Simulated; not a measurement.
# Neighbours in Na₂SnF₆, shell by shell

Na₂SnF₆ in the tetragonal space group P4₂/mnm, a = 5.089 Å and c = 10.160 Å. The picture shows the structure after relaxing cell and atoms with PBEsol.

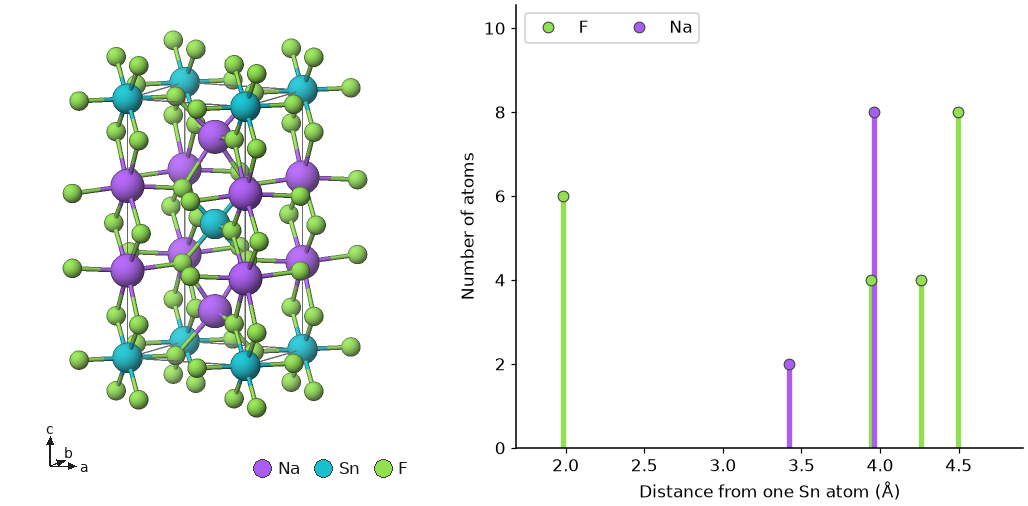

Counting outward from one Sn, the atoms come in shells: 6 F at 1.99 Å, 2 Na at 3.42 Å, 4 F at 3.94 Å and 8 Na at 3.96 Å. These are the distances at which a pair distribution function of the crystal peaks.

| distance (Å) | element | atoms |
| --- | --- | --- |
| 1.985 | F | 6 |
| 3.418 | Na | 2 |
| 3.943 | F | 4 |
| 3.964 | Na | 8 |
| 4.262 | F | 4 |
| 4.497 | F | 8 |

The run says nothing on whether this crystal structure is the stable one.

Cost of the run (cell relaxation, PBEsol, Na2SnF6, 18 atoms, k-mesh 6×6×3, cutoff 420 eV): 3.4 min of wall time on 1 thread of Arm Neoverse V1, shared host.
